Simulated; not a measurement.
# InH₃ (triplet): from Hartree-Fock to the top rungs at scale of all distances = 1.970, def2-SVP

How much of the correlation energy of InH₃ (triplet) does each wave-function method recover here?

The runs use an electronic-structure code, Gaussian basis; def2-SVP, core rule «outside noble gas», up to 9 orbitals frozen.

Plan: UHF; CCSD(T) on ROHF; CCSD(T) on UHF; BCCD(T) on ROHF; CISD; CCSDT(Q) on ROHF; CCSDT(Q) on UHF; CASSCF and MRCISD+Q, 4 electrons in 4 orbitals; CASSCF and NEVPT2, 4 electrons in 4 orbitals; CASSCF and MRCISD+Q, 6 electrons in 7 orbitals; CASSCF and NEVPT2, 6 electrons in 7 orbitals; Full CI.

12 further runs of the same task are left out: 4 for a known fault of the program, 6 that didn't finish, 2 set aside as unsound or not needed.

## Step 1: What is computed

The geometry derives from a PBE0/def2-TZVP stationary point (not a proven minimum). All distances are scaled together. No spin-orbit coupling is included. Elements past krypton take def2 core potentials.

4 atoms, charge 0, spin multiplicity 3.

Atoms are counted from 1 here; the program's logs count them from 0.

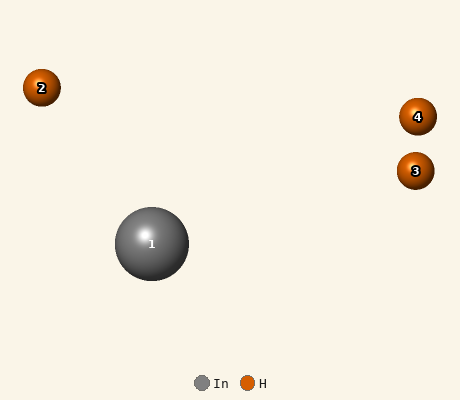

The structure; indium grey, hydrogen orange; atoms are numbered from 1 in the order of the file.

In the tables R marks a restricted open-shell determinant and U an unrestricted one; 'pair' is the active space of 4 electrons in 4 orbitals; 'valence' is the active space of 6 electrons in 7 orbitals; energies count from the table's Hartree-Fock row.

## Step 2: UHF

Contents of in.yaml:

```yaml
crystal:
  periodic: [false, false, false]
  atoms:
    - {symbol: In, position_ang: [0.000000, 0.033557, -0.075762]}
    - {symbol: H, position_ang: [0.000000, -3.400843, -0.544965]}
    - {symbol: H, position_ang: [0.757554, -0.210869, 4.587630]}
    - {symbol: H, position_ang: [-0.757554, -0.210869, 4.587630]}
basis:
  gaussian: {orbitals: def2-SVP}
magnetization: {spin_polarized: true, initial_magnetization: 2}
hamiltonian: {xc: hf}
output: {orbitals: {seedname: orbitals}}
```

The run is started by

```console
$ dft run in.yaml --threads 1 --pin off --events-out ev --progress --plain --max-ram 2393MiB
```

Log:

```text
Functional definition: HF
  name "HF"
  cite "Fock, Z. Phys. 61, 126 (1930) doi:10.1007/BF01340294"
  parent pbe
  exchange = exact_x
  correlation = 0
497 factors; integrals over basis functions are off by at most 8.1e-4 eV
mean field evaluation 1: about -5185.8207 eV, gradient 7.7e0 eV
mean field evaluation 2: about -5185.8524 eV, gradient 7.8e0 eV
mean field evaluation 4: about -5188.4986 eV, gradient 3.9e0 eV
mean field evaluation 8: about -5189.3510 eV, gradient 3.0e-1 eV
mean field evaluation 16: about -5189.3523 eV, gradient 3.9e-3 eV
mean field evaluation 32: about -5189.9154 eV, gradient 9.4e-3 eV
mean field evaluation 64: about -5188.4615 eV, gradient 1.1e-2 eV
mean field evaluation 96: about -5189.9051 eV, gradient 2.5e-2 eV
mean field evaluation 128: about -5189.8319 eV, gradient 2.1e-1 eV
mean field evaluation 160: about -5189.8919 eV, gradient 4.2e-2 eV
mean field evaluation 192: about -5189.9154 eV, gradient 3.8e-2 eV
mean field evaluation 224: about -5188.1236 eV, gradient 3.3e0 eV
mean field evaluation 256: about -5189.9153 eV, gradient 3.4e-2 eV
mean field evaluation 288: about -5183.8660 eV, gradient 1.1e1 eV
mean field -5189.91540234 eV, -190.7258731851 hartree, gradient 3.0e-6 eV, S^2 2.608104; 9 other end points of the search recorded, 0 dependent functions left out
reference -5189.91540234 eV, -190.7258731851 hartree; 13, 11 occupied and 28, 30 virtual orbitals, 497 factors
Total energy: -5189.91540234 eV, -190.7258731851 hartree
```

Wall time 1.3 s (1 thread of Arm Neoverse V2, shared host).

From the report: ⟨S²⟩ of the determinant 2.608 (pure triplet: 2.00). The determinant is far from a pure spin state, so its energy mixes those of several spin states (harmless only where they are near-degenerate, as at dissociation).

## Step 3: CCSD(T) on ROHF

in.yaml: that of step 2 with these lines changed.

```diff
@@ -9,4 +9,3 @@
   gaussian: {orbitals: def2-SVP}
-magnetization: {spin_polarized: true, initial_magnetization: 2}
-hamiltonian: {xc: hf}
-output: {orbitals: {seedname: orbitals}}
+magnetization: {spin_polarized: false, initial_magnetization: 2}
+correlation: {method: ccsd_t, electrons: outside_noble_gas}
```

Same command.

Log, shortened:

```text
Functional definition: HF
  name "HF"
  cite "Fock, Z. Phys. 61, 126 (1930) doi:10.1007/BF01340294"
  parent pbe
[...]
497 factors; integrals over basis functions are off by at most 8.1e-4 eV
[...]
mean field -5189.28225341 eV, -190.7026053909 hartree, gradient 5.5e-6 eV, S^2 2.000000; 14 other end points of the search recorded, 0 dependent functions left out
[...]
determinant -5189.28225341 eV, -190.7026053909 hartree, with singles and doubles -5192.04627996 eV, -190.8041814932 hartree
determinant -5189.23801951 eV, -190.7009798252 hartree, with singles and doubles -5192.01544422 eV, -190.8030483008 hartree
determinant -5189.07822429 eV, -190.6951074590 hartree, with singles and doubles -5191.84881864 eV, -190.7969249234 hartree
determinant -5187.47676831 eV, -190.6362550373 hartree, with singles and doubles -5189.79107657 eV, -190.7213042974 hartree
[...]
determinant -5189.07822429 eV, -190.6951074590 hartree, with singles and doubles -5191.81393158 eV, -190.7956428478 hartree
determinant -5189.20566615 eV, -190.6997908613 hartree, with singles and doubles -5192.04401347 eV, -190.8040982012 hartree
determinant -5189.20566615 eV, -190.6997908613 hartree, with singles and doubles -5192.00970051 eV, -190.8028372233 hartree
unrestricted determinant -5189.91540234 eV, -190.7258731851 hartree, S^2 2.6081
9 core orbitals not correlated: weight in the atoms' cores, before any rotation towards them, 1.000 or more for the frozen orbitals, at most 0.000 for the correlated occupied ones
reference -5189.28225341 eV, -190.7026053909 hartree; 4, 2 occupied and 28, 30 virtual orbitals, 497 factors
second order -1.69084639 eV of doubles, -0.03929187 eV of singles
cycle   1  -2.72741301 eV  change   -3.9e-6 eV  update   4.3e-6
cycle   2  -2.72741667 eV  change   -3.7e-6 eV  update   3.1e-6
perturbative correction -0.01372143 eV, -0.0005042532 hartree
Total energy: -5192.02339151 eV, -190.8033403580 hartree
```

Wall time 4.2 s (1 thread of Arm Neoverse V2, shared host).

From the report: correlation -2.7411 eV; T1 0.023; largest double amplitude 0.27.

## Step 4: CCSD(T) on UHF

in.yaml: that of step 3 with these lines changed.

```diff
@@ -9,3 +9,3 @@
   gaussian: {orbitals: def2-SVP}
-magnetization: {spin_polarized: false, initial_magnetization: 2}
+magnetization: {spin_polarized: true, initial_magnetization: 2}
 correlation: {method: ccsd_t, electrons: outside_noble_gas}
```

Launched as before.

Log, shortened:

```text
Functional definition: HF
  name "HF"
  cite "Fock, Z. Phys. 61, 126 (1930) doi:10.1007/BF01340294"
  parent pbe
[...]
497 factors; integrals over basis functions are off by at most 8.1e-4 eV
[...]
mean field -5189.91540234 eV, -190.7258731851 hartree, gradient 2.9e-8 eV, S^2 2.608104; 34 other end points of the search recorded, 0 dependent functions left out
determinant -5189.91540234 eV, -190.7258731851 hartree, with singles and doubles -5191.92774949 eV, -190.7998255786 hartree
determinant -5189.89197539 eV, -190.7250122603 hartree, with singles and doubles -5191.90123335 eV, -190.7988511287 hartree
determinant -5189.71255285 eV, -190.7184186039 hartree, with singles and doubles -5191.73219174 eV, -190.7926389639 hartree
determinant -5189.30927187 eV, -190.7035983011 hartree, with singles and doubles -5192.02377773 eV, -190.8033545514 hartree
[...]
determinant -5189.30927187 eV, -190.7035983011 hartree, with singles and doubles -5191.98722072 eV, -190.8020111062 hartree
determinant -5189.14464277 eV, -190.6975482932 hartree, with singles and doubles -5191.82208194 eV, -190.7959423679 hartree
determinant -5189.35231126 eV, -190.7051799694 hartree, with singles and doubles -5192.05371394 eV, -190.8044546869 hartree
9 core orbitals not correlated: weight in the atoms' cores, before any rotation towards them, 1.000 or more for the frozen orbitals, at most 0.000 for the correlated occupied ones
reference -5189.91540234 eV, -190.7258731851 hartree; 4, 2 occupied and 28, 30 virtual orbitals, 497 factors
second order -0.93646603 eV of doubles, -0.00000000 eV of singles
cycle   1  -2.10155988 eV  change   -4.7e-6 eV  update   7.9e-6
[...]
cycle   9  -2.10159705 eV  change    2.8e-6 eV  update   1.1e-6
perturbative correction -0.01202699 eV, -0.0004419837 hartree
Total energy: -5192.02902638 eV, -190.8035474359 hartree
```

Wall time 7.5 s (1 thread of Arm Neoverse V2, shared host).

From the report: ⟨S²⟩ of the determinant 2.608 (pure triplet: 2.00); correlation -2.1136 eV; T1 0.125; largest double amplitude 0.34. The determinant is far from a pure spin state, so its energy mixes those of several spin states (harmless only where they are near-degenerate, as at dissociation).

## Step 5: BCCD(T) on ROHF

in.yaml: that of step 4 with these lines changed.

```diff
@@ -9,3 +9,3 @@
   gaussian: {orbitals: def2-SVP}
-magnetization: {spin_polarized: true, initial_magnetization: 2}
-correlation: {method: ccsd_t, electrons: outside_noble_gas}
+magnetization: {spin_polarized: false, initial_magnetization: 2}
+correlation: {method: bccd_t, electrons: outside_noble_gas}
```

The command is unchanged.

Log, shortened:

```text
Functional definition: HF
  name "HF"
  cite "Fock, Z. Phys. 61, 126 (1930) doi:10.1007/BF01340294"
  parent pbe
[...]
497 factors; integrals over basis functions are off by at most 8.1e-4 eV
[...]
mean field -5189.28225341 eV, -190.7026053909 hartree, gradient 5.5e-6 eV, S^2 2.000000; 14 other end points of the search recorded, 0 dependent functions left out
[...]
determinant -5189.28225341 eV, -190.7026053909 hartree, with singles and doubles -5192.04627996 eV, -190.8041814932 hartree
determinant -5189.23801951 eV, -190.7009798252 hartree, with singles and doubles -5192.01544422 eV, -190.8030483008 hartree
determinant -5189.07822429 eV, -190.6951074590 hartree, with singles and doubles -5191.84881864 eV, -190.7969249234 hartree
determinant -5187.47676831 eV, -190.6362550373 hartree, with singles and doubles -5189.79107657 eV, -190.7213042974 hartree
[...]
determinant -5189.07822429 eV, -190.6951074590 hartree, with singles and doubles -5191.81393158 eV, -190.7956428478 hartree
determinant -5189.20566615 eV, -190.6997908613 hartree, with singles and doubles -5192.04401347 eV, -190.8040982012 hartree
determinant -5189.20566615 eV, -190.6997908613 hartree, with singles and doubles -5192.00970051 eV, -190.8028372233 hartree
unrestricted determinant -5189.91540234 eV, -190.7258731851 hartree, S^2 2.6081
9 core orbitals not correlated: weight in the atoms' cores, before any rotation towards them, 1.000 or more for the frozen orbitals, at most 0.000 for the correlated occupied ones
reference -5189.28225341 eV, -190.7026053909 hartree; 4, 2 occupied and 28, 30 virtual orbitals, 497 factors
second order -1.69084639 eV of doubles, -0.03929187 eV of singles
cycle   1  -2.73122987 eV  change   -3.8e-3 eV  update   1.5e-3
[...]
cycle   8  -2.72857065 eV  change   -4.9e-6 eV  update   3.3e-6
perturbative correction -0.01271887 eV, -0.0004674100 hartree
Total energy: -5192.02354293 eV, -190.8033459227 hartree
```

Wall time 5 s (1 thread of Arm Neoverse V2, shared host).

From the report: correlation -2.7413 eV; largest double amplitude 0.27.

## Step 6: CISD

in.yaml: that of step 5 with these lines changed.

```diff
@@ -10,2 +10,2 @@
 magnetization: {spin_polarized: false, initial_magnetization: 2}
-correlation: {method: bccd_t, electrons: outside_noble_gas}
+correlation: {active_space: {ras: {orbitals: [2, 2, 28], electrons: 6, max_holes: 2, max_particles: 2}, fixed_orbitals: true}}
```

The command is unchanged.

Log, shortened:

```text
Functional definition: HF
  name "HF"
  cite "Fock, Z. Phys. 61, 126 (1930) doi:10.1007/BF01340294"
  parent pbe
[...]
497 factors; integrals over basis functions are off by at most 8.1e-4 eV
[...]
mean field -5189.28225341 eV, -190.7026053909 hartree, gradient 5.5e-6 eV, S^2 2.000000; 11 other end points of the search recorded, 0 dependent functions left out
reference -5189.28225341 eV, -190.7026053909 hartree; 13, 11 occupied and 28, 30 virtual orbitals, 497 factors
state -5191.84260625 eV, -190.7966966224 hartree
Total energy: -5191.84260625 eV, -190.7966966224 hartree
```

It took 1.2 s on 1 thread of Arm Neoverse V2, shared host.

From the report: 15,862 determinants.

## Step 7: CCSDT(Q) on ROHF

in.yaml: that of step 6 with these lines changed.

```diff
@@ -10,2 +10,2 @@
 magnetization: {spin_polarized: false, initial_magnetization: 2}
-correlation: {active_space: {ras: {orbitals: [2, 2, 28], electrons: 6, max_holes: 2, max_particles: 2}, fixed_orbitals: true}}
+correlation: {method: ccsdt_q, electrons: outside_noble_gas}
```

The command is unchanged.

Log, shortened:

```text
Functional definition: HF
  name "HF"
  cite "Fock, Z. Phys. 61, 126 (1930) doi:10.1007/BF01340294"
  parent pbe
[...]
814 factors; integrals over basis functions are off by at most 2.2e-7 eV
[...]
mean field -5189.28228483 eV, -190.7026065455 hartree, gradient 5.4e-6 eV, S^2 2.000000; 13 other end points of the search recorded, 0 dependent functions left out
[...]
determinant -5189.28228483 eV, -190.7026065455 hartree, with singles and doubles -5192.04384602 eV, -190.8040920473 hartree
determinant -5189.23805340 eV, -190.7009810705 hartree, with singles and doubles -5192.01422351 eV, -190.8030034403 hartree
determinant -5189.07827633 eV, -190.6951093716 hartree, with singles and doubles -5191.84630678 eV, -190.7968326144 hartree
determinant -5187.47678476 eV, -190.6362556418 hartree, with singles and doubles -5189.79076149 eV, -190.7212927184 hartree
[...]
determinant -5189.07827633 eV, -190.6951093716 hartree, with singles and doubles -5191.81397747 eV, -190.7956445341 hartree
determinant -5189.20569470 eV, -190.6997919102 hartree, with singles and doubles -5192.04145994 eV, -190.8040043609 hartree
determinant -5189.20569470 eV, -190.6997919102 hartree, with singles and doubles -5192.00973447 eV, -190.8028384714 hartree
unrestricted determinant -5189.91544515 eV, -190.7258747581 hartree, S^2 2.6081
9 core orbitals not correlated: weight in the atoms' cores, before any rotation towards them, 1.000 or more for the frozen orbitals, at most 0.000 for the correlated occupied ones
reference -5189.28228483 eV, -190.7026065455 hartree; 4, 2 occupied and 28, 30 virtual orbitals, 814 factors
second order -1.69085957 eV of doubles, -0.03929151 eV of singles
cycle   1  -2.26058401 eV  change   -5.3e-1 eV  update   9.3e-2
[...]
cycle  17  -2.74687903 eV  change   -2.6e-8 eV  update   6.3e-7
perturbative correction -0.00009150 eV, -0.0000033626 hartree
Total energy: -5192.02925536 eV, -190.8035558506 hartree
```

Run time: 11 s. Hardware: 1 thread of Arm Neoverse V2, shared host.

From the report: correlation -2.7470 eV; T1 0.023; largest double amplitude 0.27.

## Step 8: CCSDT(Q) on UHF

in.yaml: that of step 7 with these lines changed.

```diff
@@ -9,3 +9,3 @@
   gaussian: {orbitals: def2-SVP}
-magnetization: {spin_polarized: false, initial_magnetization: 2}
+magnetization: {spin_polarized: true, initial_magnetization: 2}
 correlation: {method: ccsdt_q, electrons: outside_noble_gas}
```

Same command.

Log, shortened:

```text
Functional definition: HF
  name "HF"
  cite "Fock, Z. Phys. 61, 126 (1930) doi:10.1007/BF01340294"
  parent pbe
[...]
814 factors; integrals over basis functions are off by at most 2.2e-7 eV
[...]
mean field -5189.91544515 eV, -190.7258747581 hartree, gradient 3.4e-8 eV, S^2 2.608107; 34 other end points of the search recorded, 0 dependent functions left out
determinant -5189.91544515 eV, -190.7258747581 hartree, with singles and doubles -5191.92779045 eV, -190.7998270839 hartree
determinant -5189.89201326 eV, -190.7250136522 hartree, with singles and doubles -5191.90127151 eV, -190.7988525308 hartree
determinant -5189.71260318 eV, -190.7184204534 hartree, with singles and doubles -5191.73221970 eV, -190.7926399914 hartree
determinant -5189.30930520 eV, -190.7035995261 hartree, with singles and doubles -5192.02381589 eV, -190.8033559539 hartree
[...]
determinant -5189.30930520 eV, -190.7035995261 hartree, with singles and doubles -5191.98725597 eV, -190.8020124015 hartree
determinant -5189.14469428 eV, -190.6975501864 hartree, with singles and doubles -5191.82212766 eV, -190.7959440479 hartree
determinant -5189.35234208 eV, -190.7051811020 hartree, with singles and doubles -5192.05375201 eV, -190.8044560860 hartree
9 core orbitals not correlated: weight in the atoms' cores, before any rotation towards them, 1.000 or more for the frozen orbitals, at most 0.000 for the correlated occupied ones
reference -5189.91544515 eV, -190.7258747581 hartree; 4, 2 occupied and 28, 30 virtual orbitals, 814 factors
second order -0.93646730 eV of doubles, -0.00000000 eV of singles
cycle   1  -1.23818158 eV  change   -3.0e-1 eV  update   7.1e-2
[...]
cycle  14  -2.11918493 eV  change    1.3e-7 eV  update   2.5e-7
perturbative correction -0.00006295 eV, -0.0000023134 hartree
Total energy: -5192.03469303 eV, -190.8037556812 hartree
```

Wall time 26 s (1 thread of Arm Neoverse V2, shared host).

From the report: ⟨S²⟩ of the determinant 2.608 (pure triplet: 2.00); correlation -2.1192 eV; T1 0.128; largest double amplitude 0.34. The determinant is far from a pure spin state, so its energy mixes those of several spin states (harmless only where they are near-degenerate, as at dissociation).

## Step 9: CASSCF and MRCISD+Q, 4 electrons in 4 orbitals

in.yaml: that of step 8 with these lines changed.

```diff
@@ -9,3 +9,3 @@
   gaussian: {orbitals: def2-SVP}
-magnetization: {spin_polarized: true, initial_magnetization: 2}
-correlation: {method: ccsdt_q, electrons: outside_noble_gas}
+magnetization: {spin_polarized: false, initial_magnetization: 2}
+correlation: {method: fic_mrcisd_q, electrons: outside_noble_gas, active_space: {window: {electrons: 4, orbitals: 4}}}
```

Launched as before.

Log, shortened:

```text
Functional definition: HF
  name "HF"
  cite "Fock, Z. Phys. 61, 126 (1930) doi:10.1007/BF01340294"
  parent pbe
[...]
497 factors; integrals over basis functions are off by at most 8.1e-4 eV
[...]
mean field -5189.28225341 eV, -190.7026053909 hartree, gradient 5.5e-6 eV, S^2 2.000000; 11 other end points of the search recorded, 0 dependent functions left out
reference -5189.28225341 eV, -190.7026053909 hartree; 13, 11 occupied and 28, 30 virtual orbitals, 497 factors
state -5190.77657178 eV, -190.7575205783 hartree
contracted CI cycle   1: correlation 0.00000000 eV, 0.0000000000 hartree, residual 5.93e0 eV
contracted CI cycle   2: correlation -1.17965001 eV, -0.0433513385 hartree, residual 1.04e0 eV
contracted CI cycle   3: correlation -1.21702391 eV, -0.0447248036 hartree, residual 3.30e-1 eV
contracted CI cycle   4: correlation -1.21925858 eV, -0.0448069263 hartree, residual 9.25e-2 eV
contracted CI cycle   5: correlation -1.21956290 eV, -0.0448181100 hartree, residual 3.54e-2 eV
contracted CI cycle   6: correlation -1.21958603 eV, -0.0448189599 hartree, residual 1.51e-2 eV
contracted CI cycle   7: correlation -1.21959202 eV, -0.0448191799 hartree, residual 5.73e-3 eV
contracted CI cycle   8: correlation -1.21959293 eV, -0.0448192134 hartree, residual 2.54e-3 eV
contracted CI cycle   9: correlation -1.21959301 eV, -0.0448192166 hartree, residual 4.70e-4 eV
state -5190.77657178 eV, -190.7575205783 hartree; corrected -5192.06608391 eV, -190.8049092748 hartree
Total energy: -5192.06608391 eV, -190.8049092748 hartree
```

Wall time 2 s (1 thread of Arm Neoverse V2, shared host).

From the report: 16 determinants; active occupations 1.80, 1.00, 1.00, 0.20.

## Step 10: CASSCF and NEVPT2, 4 electrons in 4 orbitals

in.yaml: that of step 9 with these lines changed.

```diff
@@ -10,2 +10,2 @@
 magnetization: {spin_polarized: false, initial_magnetization: 2}
-correlation: {method: fic_mrcisd_q, electrons: outside_noble_gas, active_space: {window: {electrons: 4, orbitals: 4}}}
+correlation: {method: sc_nevpt2, electrons: outside_noble_gas, active_space: {window: {electrons: 4, orbitals: 4}}}
```

Launched as before.

Log, shortened:

```text
Functional definition: HF
  name "HF"
  cite "Fock, Z. Phys. 61, 126 (1930) doi:10.1007/BF01340294"
  parent pbe
[...]
497 factors; integrals over basis functions are off by at most 8.1e-4 eV
[...]
mean field -5189.28225341 eV, -190.7026053909 hartree, gradient 5.5e-6 eV, S^2 2.000000; 11 other end points of the search recorded, 0 dependent functions left out
reference -5189.28225341 eV, -190.7026053909 hartree; 13, 11 occupied and 28, 30 virtual orbitals, 497 factors
state -5190.77657178 eV, -190.7575205783 hartree
state -5190.77657178 eV, -190.7575205783 hartree; corrected -5191.64115756 eV, -190.7892935197 hartree
Total energy: -5191.64115756 eV, -190.7892935197 hartree
```

Wall time 1.7 s (1 thread of Arm Neoverse V2, shared host).

From the report: 16 determinants; active occupations 1.80, 1.00, 1.00, 0.20.

(Part 1 of 2 ends here.)
